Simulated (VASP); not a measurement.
# A VASP study of Sr2NiWO6 (r2SCAN): structure first, properties next, part 6 of 7

Aim: relax Sr2NiWO6, then compute properties on the relaxed cell. The start is a cell from a database of measured crystal structures.

VASP 6.6.1, plane waves and PAW; the level of theory is named at each step.

Still holding for the runs below: The cell holds one magnetic atom, so no antiferromagnetic order fits into it. Experiment finds antiferromagnetic order in this phase (below 56 K, arxiv:2303.14370), so this ferromagnetic run describes another state. The valence top and the conduction bottom belong to opposite spins.

So far, gap on the k-mesh (eV): step 3 (relaxing cell and atoms (r2SCAN)) 2.18; step 6 (density of states (r2SCAN)) 2.21; step 7 (volume scan with r2SCAN) 2.13; step 8 (volume scan with r2SCAN (run 2)) 2.15.

### Step 10. Volume scan with r2SCAN (run 4)

Level of this step: r2SCAN, spin-polarised from a ferromagnetic start; plane waves and PAW (Sr_sv, Ni, W, O) (VASP).

Contents of INCAR:

```
SYSTEM = Sr2NiWO6
PREC = Accurate
ENCUT = 520
EDIFF = 1E-06
NELM = 100
ISMEAR = 0
SIGMA = 0.05
LREAL = .FALSE.
ALGO = Normal
METAGGA = R2SCAN
LASPH = .TRUE.
NBANDS = 53
ISPIN = 2
MAGMOM = -0.002 -0.002 1.685 0.064 0.046 0.046 0.046 0.046 0.045 0.045
LMAXMIX = 4
LORBIT = 11
LWAVE = .FALSE.
LCHARG = .FALSE.
KPAR = 8
ISIF = 2
```

Contents of POSCAR:

```
Sr2NiWO6
1.0
   -2.7750362826      2.7750388521      3.9742880162
    2.7750362826     -2.7750388521      3.9742880162
    2.7750388521      2.7750362826     -3.9742880162
Sr Ni W O
2 1 1 6
Direct
    0.7500000000      0.2500000000      0.5000000000
    0.2500000000      0.7500000000      0.5000000000
    0.0000000000      0.0000000000      0.0000000000
    0.5000000000      0.5000000000      0.0000000000
    0.2241369928      0.2914338586      0.5155708514
    0.2914338586      0.7758630072      0.0672968658
    0.7758630072      0.7085661414      0.4844291486
    0.7085661414      0.2241369928      0.9327031342
    0.2580131857      0.2580131857      0.0000000000
    0.7419868143      0.7419868143      0.0000000000
```

Contents of KPOINTS:

```
Automatic mesh
0
Gamma
6 6 6
0 0 0
```

Potentials, in the order of the species: Sr_sv, Ni, W and O (PBE family, release 64).

On the command line:

```sh
> mpirun -np 8 vasp_std
```

The program printed:

```text
[... set-up lines as in an earlier step ...]
 entering main loop
       N       E                     dE             d eps       ncg     rms          rms(c)
DAV:   1     0.564045955944E+03    0.56405E+03   -0.35355E+04  7632   0.142E+03
DAV:   2    -0.109857829637E+03   -0.67390E+03   -0.62306E+03  8236   0.393E+02
DAV:   3    -0.186683806981E+03   -0.76826E+02   -0.74476E+02  9600   0.138E+02
DAV:   4    -0.190606922422E+03   -0.39231E+01   -0.38774E+01 12139   0.263E+01
[...]
DAV:  15    -0.155623606220E+03   -0.70007E-05   -0.97336E-06 10587   0.245E-02    0.108E-02
DAV:  16    -0.155623604410E+03    0.18095E-05   -0.25595E-06  7497   0.189E-02    0.575E-03
DAV:  17    -0.155623604474E+03   -0.63596E-07   -0.96492E-07  4847   0.569E-03
   1 F= -.15562360E+03 E0= -.15562360E+03  d E =-.118381E-13  mag=     2.0000
```

It took 6.2 min on 8 MPI ranks of Intel Xeon Platinum 8259CL at 2.50GHz (Skylake/Cascade Lake), shared host; peak memory 4.7 GiB.

Parts of OUTCAR (step 10):

```text
  Total       -0.0117137     -0.0117137     -0.0682709     -0.0000036     -0.0000000      0.0000000
  in kB       -0.1533025     -0.1533025     -0.8934884     -0.0000470     -0.0000000      0.0000000
  external PRESSURE =      -0.4000312 kB  Pullay stress =       0.0000000 kB

 POSITION                                       TOTAL-FORCE (eV/Angst)
 -----------------------------------------------------------------------------------
      0.00000      2.77504      1.98714        -0.000000      0.000000     -0.000000
      2.77504     -0.00000      1.98714        -0.000000      0.000000     -0.000000
      0.00000      0.00000      0.00000        -0.000000      0.000000      0.000000
      0.00000      0.00000      3.97429        -0.000000      0.000000     -0.000000
      1.61748      1.24398      0.00000         0.004027      0.001990      0.000000
      1.53106     -1.15756      3.97429        -0.001990      0.004027      0.000000
      1.15756      1.53106      3.97429        -0.004027     -0.001990     -0.000000
      1.24398      3.93259      0.00000         0.001990     -0.004027     -0.000000
      0.00000      0.00000      2.05084        -0.000000      0.000000      0.001263
      0.00000      0.00000      5.89774        -0.000000      0.000000     -0.001263
 -----------------------------------------------------------------------------------
    total drift:                                0.000000      0.000000      0.000000

  FREE ENERGIE OF THE ION-ELECTRON SYSTEM (eV)
  ---------------------------------------------------
  free  energy   TOTEN  =      -155.6236044738 eV

  energy  without entropy=     -155.6236044738  energy(sigma->0) =     -155.62360447

[... 3 parts as in an earlier step ...]

[... 1 further part left out ...]
[key lines of the parts left out:]
E-fermi :   3.9869
```

The pressure falls from 4.08 to -0.04 GPa.

The run ends at a pressure of -0.04 GPa, with forces up to 0.0045 eV/Å.

### Step 11. Volume scan with r2SCAN (run 5)

INCAR is that of step 10.

Changes to POSCAR since step 10:

```diff
@@ -2,5 +2,5 @@
 1.0
-   -2.7750362826      2.7750388521      3.9742880162
-    2.7750362826     -2.7750388521      3.9742880162
-    2.7750388521      2.7750362826     -3.9742880162
+   -2.7934145419      2.7934171284      4.0006085714
+    2.7934145419     -2.7934171284      4.0006085714
+    2.7934171284      2.7934145419     -4.0006085714
 Sr Ni W O
```

KPOINTS is that of step 10.

On the command line:

```sh
> mpirun -np 8 vasp_std
```

The program printed:

```text
[... set-up lines as in an earlier step ...]
 entering main loop
       N       E                     dE             d eps       ncg     rms          rms(c)
DAV:   1     0.560990101588E+03    0.56099E+03   -0.35319E+04  7632   0.142E+03
DAV:   3    -0.186667600528E+03   -0.76667E+02   -0.74327E+02  9656   0.138E+02
DAV:   4    -0.190748195086E+03   -0.40806E+01   -0.40337E+01 12139   0.263E+01
DAV:   5    -0.190888592533E+03   -0.14040E+00   -0.13993E+00 11219   0.406E+00    0.586E+01
[...]
DAV:  15    -0.155597509032E+03   -0.87147E-05   -0.12749E-05 10969   0.270E-02    0.118E-02
DAV:  16    -0.155597507647E+03    0.13847E-05   -0.28098E-06  7899   0.201E-02    0.591E-03
DAV:  17    -0.155597507285E+03    0.36219E-06   -0.98735E-07  4840   0.575E-03
   1 F= -.15559751E+03 E0= -.15559751E+03  d E =-.128102E-20  mag=     2.0000
```

Elapsed: 6.1 min, on 8 MPI ranks; peak memory 4.8 GiB; 44 min of CPU time.

Parts of OUTCAR (step 11):

```text
  Total       -2.8575024     -2.8575024     -2.9949571     -0.0000194      0.0000000      0.0000000
  in kB      -36.6640094    -36.6640094    -38.4276609     -0.0002492      0.0000000      0.0000000
  external PRESSURE =     -37.2518933 kB  Pullay stress =       0.0000000 kB

 POSITION                                       TOTAL-FORCE (eV/Angst)
 -----------------------------------------------------------------------------------
      0.00000      2.79342      2.00030        -0.000000     -0.000000      0.000000
      2.79342     -0.00000      2.00030        -0.000000     -0.000000      0.000000
      0.00000      0.00000      0.00000        -0.000000     -0.000000      0.000000
      0.00000      0.00000      4.00061        -0.000000     -0.000000      0.000000
      1.62819      1.25221      0.00000         0.174587      0.211526     -0.000000
      1.54120     -1.16522      4.00061        -0.211526      0.174587      0.000000
      1.16522      1.54120      4.00061        -0.174587     -0.211526      0.000000
      1.25222      3.95864      0.00000         0.211526     -0.174587      0.000000
      0.00000      0.00000      2.06442        -0.000000     -0.000000      0.273305
      0.00000      0.00000      5.93680        -0.000000     -0.000000     -0.273305
 -----------------------------------------------------------------------------------
    total drift:                                0.000000      0.000000      0.000000

  FREE ENERGIE OF THE ION-ELECTRON SYSTEM (eV)
  ---------------------------------------------------
  free  energy   TOTEN  =      -155.5975072850 eV

  energy  without entropy=     -155.5975072850  energy(sigma->0) =     -155.59750729

 magnetization (x)
# of ion       s       p       d       tot
------------------------------------------
    1       -0.000  -0.000  -0.001  -0.002
    2       -0.000  -0.000  -0.001  -0.002
    3        0.005   0.003   1.681   1.689
    4        0.012   0.023   0.028   0.063
    5        0.006   0.039   0.000   0.045
    6        0.006   0.039   0.000   0.045
    7        0.006   0.039   0.000   0.045
    8        0.006   0.039   0.000   0.045
    9        0.006   0.038   0.000   0.044
   10        0.006   0.038   0.000   0.044
--------------------------------------------------
tot          0.055   0.256   1.706   2.016

[... 1 part as in an earlier step ...]

[... 2 further parts left out ...]
[key lines of the parts left out:]
E-fermi :   3.8143
```

The pressure falls from -0.04 to -3.73 GPa.

The run ends at a pressure of -3.73 GPa, with forces up to 0.27 eV/Å.

### Step 12. Volume scan with r2SCAN (run 6)

INCAR is that of step 11.

Changes to POSCAR since step 11:

```diff
@@ -2,5 +2,5 @@
 1.0
-   -2.7934145419      2.7934171284      4.0006085714
-    2.7934145419     -2.7934171284      4.0006085714
-    2.7934171284      2.7934145419     -4.0006085714
+   -2.8115541057      2.8115567090      4.0265872771
+    2.8115541057     -2.8115567090      4.0265872771
+    2.8115567090      2.8115541057     -4.0265872771
 Sr Ni W O
```

KPOINTS is that of step 11.

On the command line:

```sh
> mpirun -np 8 vasp_std
```

The program printed:

```text
[... set-up lines as in an earlier step ...]
 entering main loop
       N       E                     dE             d eps       ncg     rms          rms(c)
DAV:   1     0.557000741076E+03    0.55700E+03   -0.35216E+04  7632   0.141E+03
DAV:   2    -0.110455103345E+03   -0.66746E+03   -0.61864E+03  8258   0.388E+02
DAV:   3    -0.187154474392E+03   -0.76699E+02   -0.74367E+02  9864   0.137E+02
DAV:   4    -0.190851048051E+03   -0.36966E+01   -0.36485E+01 12019   0.258E+01
[...]
DAV:  14    -0.155517982425E+03   -0.56254E-04   -0.11393E-04 10488   0.860E-02    0.379E-02
DAV:  15    -0.155517992343E+03   -0.99177E-05   -0.15382E-05 11590   0.346E-02    0.126E-02
DAV:  16    -0.155517991623E+03    0.71974E-06   -0.38255E-06  8478   0.209E-02
   1 F= -.15551799E+03 E0= -.15551799E+03  d E =-.186729E-11  mag=     2.0000
```

Elapsed: 5.9 min, on 8 MPI ranks; peak memory 4.8 GiB; 47 min of CPU time.

OUTCAR, selected parts (step 12):

```text
  Total       -5.5129915     -5.5129915     -5.7264530     -0.0000295      0.0000000      0.0000000
  in kB      -69.3757197    -69.3757197    -72.0619285     -0.0003707      0.0000000      0.0000000
  external PRESSURE =     -70.2711227 kB  Pullay stress =       0.0000000 kB

 POSITION                                       TOTAL-FORCE (eV/Angst)
 -----------------------------------------------------------------------------------
      0.00000      2.81156      2.01329        -0.000000     -0.000000      0.000000
      2.81156     -0.00000      2.01329        -0.000000     -0.000000      0.000000
      0.00000      0.00000      0.00000        -0.000000     -0.000000      0.000000
      0.00000      0.00000      4.02659        -0.000000     -0.000000      0.000000
      1.63877      1.26035      0.00000         0.330893      0.403784     -0.000000
      1.55121     -1.17279      4.02659        -0.403784      0.330893      0.000000
      1.17279      1.55121      4.02659        -0.330893     -0.403784     -0.000000
      1.26035      3.98435     -0.00000         0.403784     -0.330893      0.000000
      0.00000      0.00000      2.07783        -0.000000     -0.000000      0.522620
      0.00000      0.00000      5.97535        -0.000000     -0.000000     -0.522620
 -----------------------------------------------------------------------------------
    total drift:                                0.000000      0.000000      0.000000

  FREE ENERGIE OF THE ION-ELECTRON SYSTEM (eV)
  ---------------------------------------------------
  free  energy   TOTEN  =      -155.5179916233 eV

  energy  without entropy=     -155.5179916233  energy(sigma->0) =     -155.51799162

 magnetization (x)
# of ion       s       p       d       tot
------------------------------------------
    1       -0.000  -0.000  -0.001  -0.002
    2       -0.000  -0.000  -0.001  -0.002
    3        0.005   0.003   1.684   1.693
    4        0.012   0.022   0.028   0.062
    5        0.006   0.038   0.000   0.044
    6        0.006   0.038   0.000   0.044
    7        0.006   0.038   0.000   0.044
    8        0.006   0.038   0.000   0.044
    9        0.006   0.037   0.000   0.043
   10        0.006   0.037   0.000   0.043
--------------------------------------------------
tot          0.054   0.252   1.709   2.015

[... 1 part as in an earlier step ...]

[... 2 further parts left out ...]
[key lines of the parts left out:]
E-fermi :   3.4836
```

The pressure falls from -3.73 to -7.03 GPa.

The run ends at a pressure of -7.03 GPa, with forces up to 0.52 eV/Å.

### Step 13. Volume scan with r2SCAN (run 7)

A prediction first. A parabola through the 6 pressures of evenly scaled cells so far, P = -0.05 -195.4 t +455 t² GPa with t = ln(V/V₁) and V₁ the volume at scale 1, gives -9.89 GPa at t = +0.0583.

INCAR is that of step 12.

Changes to POSCAR since step 12:

```diff
@@ -2,5 +2,5 @@
 1.0
-   -2.8115541057      2.8115567090      4.0265872771
-    2.8115541057     -2.8115567090      4.0265872771
-    2.8115567090      2.8115541057     -4.0265872771
+   -2.8294625764      2.8294651963      4.0522350213
+    2.8294625764     -2.8294651963      4.0522350213
+    2.8294651963      2.8294625764     -4.0522350213
 Sr Ni W O
```

KPOINTS is that of step 12.

On the command line:

```sh
> mpirun -np 8 vasp_std
```

The program printed:

```text
[... set-up lines as in an earlier step ...]
 entering main loop
       N       E                     dE             d eps       ncg     rms          rms(c)
DAV:   1     0.552936156102E+03    0.55294E+03   -0.35069E+04  7632   0.140E+03
DAV:   2    -0.110712678985E+03   -0.66365E+03   -0.61475E+03  8277   0.385E+02
DAV:   3    -0.187050760582E+03   -0.76338E+02   -0.74031E+02  9692   0.137E+02
DAV:   4    -0.190901078689E+03   -0.38503E+01   -0.37943E+01 12051   0.262E+01
[...]
DAV:  14    -0.155390683136E+03   -0.73289E-04   -0.14074E-04 11133   0.936E-02    0.348E-02
DAV:  15    -0.155390692996E+03   -0.98600E-05   -0.21354E-05 11500   0.477E-02    0.131E-02
DAV:  16    -0.155390693735E+03   -0.73945E-06   -0.52614E-06  9290   0.186E-02
   1 F= -.15539069E+03 E0= -.15539069E+03  d E =-.329282E-17  mag=     2.0000
```

It took 5 min on 8 MPI ranks; peak memory 4.8 GiB; 39 min of CPU time.

Parts of OUTCAR (step 13):

```text
  Total       -7.9878232     -7.9878232     -8.2708879     -0.0000314      0.0000000     -0.0000000
  in kB      -98.6225212    -98.6225212   -102.1174092     -0.0003877      0.0000000     -0.0000000
  external PRESSURE =     -99.7874838 kB  Pullay stress =       0.0000000 kB

 POSITION                                       TOTAL-FORCE (eV/Angst)
 -----------------------------------------------------------------------------------
      0.00000      2.82946      2.02612         0.000000     -0.000000      0.000000
      2.82946     -0.00000      2.02612         0.000000     -0.000000      0.000000
      0.00000      0.00000      0.00000         0.000000     -0.000000      0.000000
      0.00000      0.00000      4.05224         0.000000     -0.000000      0.000000
      1.64920      1.26837      0.00000         0.476220      0.581787     -0.000000
      1.56109     -1.18026      4.05224        -0.581787      0.476220      0.000000
      1.18026      1.56109      4.05224        -0.476220     -0.581787      0.000000
      1.26838      4.00972      0.00000         0.581787     -0.476220     -0.000000
      0.00000      0.00000      2.09106         0.000000     -0.000000      0.754171
      0.00000      0.00000      6.01341         0.000000     -0.000000     -0.754171
 -----------------------------------------------------------------------------------
    total drift:                                0.000000      0.000000      0.000000

  FREE ENERGIE OF THE ION-ELECTRON SYSTEM (eV)
  ---------------------------------------------------
  free  energy   TOTEN  =      -155.3906937352 eV

  energy  without entropy=     -155.3906937352  energy(sigma->0) =     -155.39069374

 magnetization (x)
# of ion       s       p       d       tot
------------------------------------------
    1       -0.000  -0.000  -0.001  -0.002
    2       -0.000  -0.000  -0.001  -0.002
    3        0.006   0.004   1.688   1.697
    4        0.011   0.022   0.028   0.061
    5        0.006   0.038   0.000   0.044
    6        0.006   0.038   0.000   0.044
    7        0.006   0.038   0.000   0.044
    8        0.006   0.038   0.000   0.044
    9        0.006   0.036   0.000   0.042
   10        0.006   0.036   0.000   0.042
--------------------------------------------------
tot          0.053   0.248   1.713   2.014

[... 1 part as in an earlier step ...]

[... 2 further parts left out ...]
[key lines of the parts left out:]
E-fermi :   3.3274
```

The pressure falls from -7.03 to -9.98 GPa. The parabola predicted -9.89 GPa, +0.08 GPa off.

### Step 14. Side by side

Times are for 8 MPI ranks of Intel Xeon Platinum 8259CL at 2.50GHz (Skylake/Cascade Lake), shared host. The series side by side:

| no. | volume scale | energy above the lowest point (meV/atom) | pressure (GPa) | gap on the k-mesh (eV) | time | memory (GiB) |
| --- | --- | --- | --- | --- | --- | --- |
| 1 | 0.94 | 30.82 | 13.79 | 2.132 | 5.1 min | 4.7 |
| 2 | 0.96 | 13.37 | 8.670 | 2.151 | 5 min | 4.6 |
| 3 | 0.98 | 3.35 | 4.076 | 2.166 | 5.6 min | 4.7 |
| 4 | 1 | 0 | -0.04000 | 2.178 | 6.2 min | 4.7 |
| 5 | 1.02 | 2.61 | -3.725 | 2.187 | 6.1 min | 4.8 |
| 6 | 1.04 | 10.56 | -7.027 | 2.193 | 5.9 min | 4.8 |
| 7 | 1.06 | 23.29 | -9.979 | 2.196 | 5 min | 4.8 |

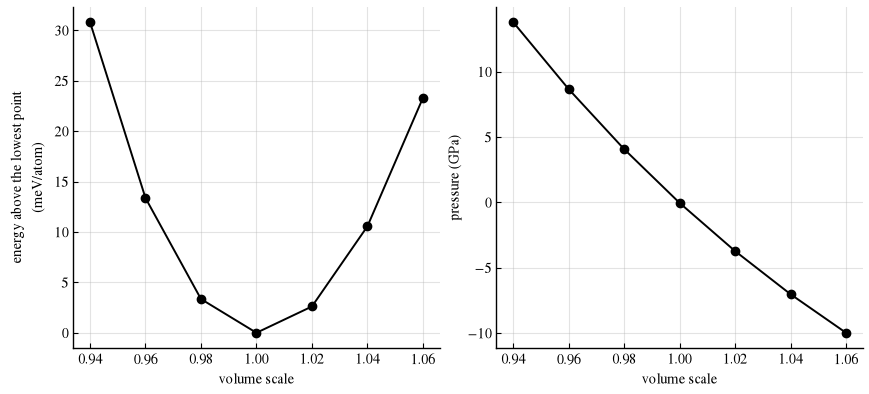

The series as plots.

### Step 15. Fit for r2SCAN

This step: Birch-Murnaghan fit, r2SCAN; plane waves and PAW (VASP 6.6.1).

No new run; the numbers come from the runs before.

This step gave:

```
pressure derivative of the bulk modulus : 4.528
r.m.s. error of the fit                 : 1.37e-6 eV/atom
minimum inside the sampled range        : yes
bulk modulus                            : 194.1 GPa
equilibrium volume of the fit           : 12.25 Å³/atom
```

The energy above the fitted minimum by volume:

| volume (Å³/atom) | energy above the fitted minimum (eV/atom) |
| --- | --- |
| 11.508 | 0.0308 |
| 11.752 | 0.0134 |
| 11.997 | 0.00336 |
| 12.242 | 5.6e-6 |
| 12.487 | 0.00262 |
| 12.732 | 0.0106 |
| 12.977 | 0.0233 |

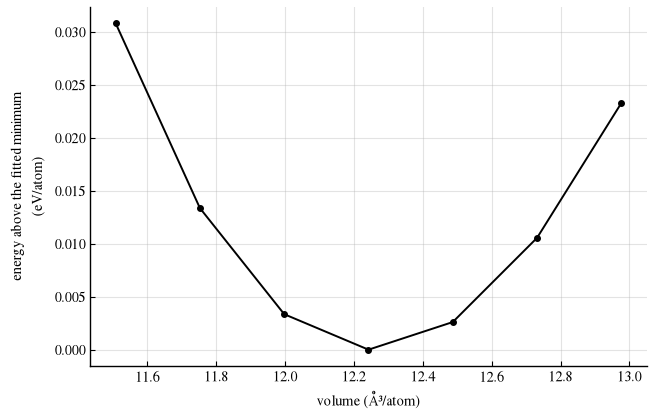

Energy above the fitted minimum, plotted against volume.

The fitted volume lies +0.09 % from the relaxed one. The atoms bear forces along the scan, since they were held; freeing them would lower the modulus.

(Part 6 of 7 ends here.)

[Lines on the potential files, build, host, timing and source positions are cut from VASP's logs without a mark.]

[Logs are printed without paths, hosts, clocks, repeated set-up lines and the standing remarks that a program may print on its own settings, such as how far it seeks lower states.]

[Hosts, paths, dates, database ids (printed as entryN), source tags and the programs' standing remarks are cut or masked in the printed files.]

[A measured line is paired with the nearest computed mode of its activity, which favours agreement.]

[In band tables of VASP the shares of atoms and orbitals are scaled to a sum of 1 inside the atoms' spheres.]
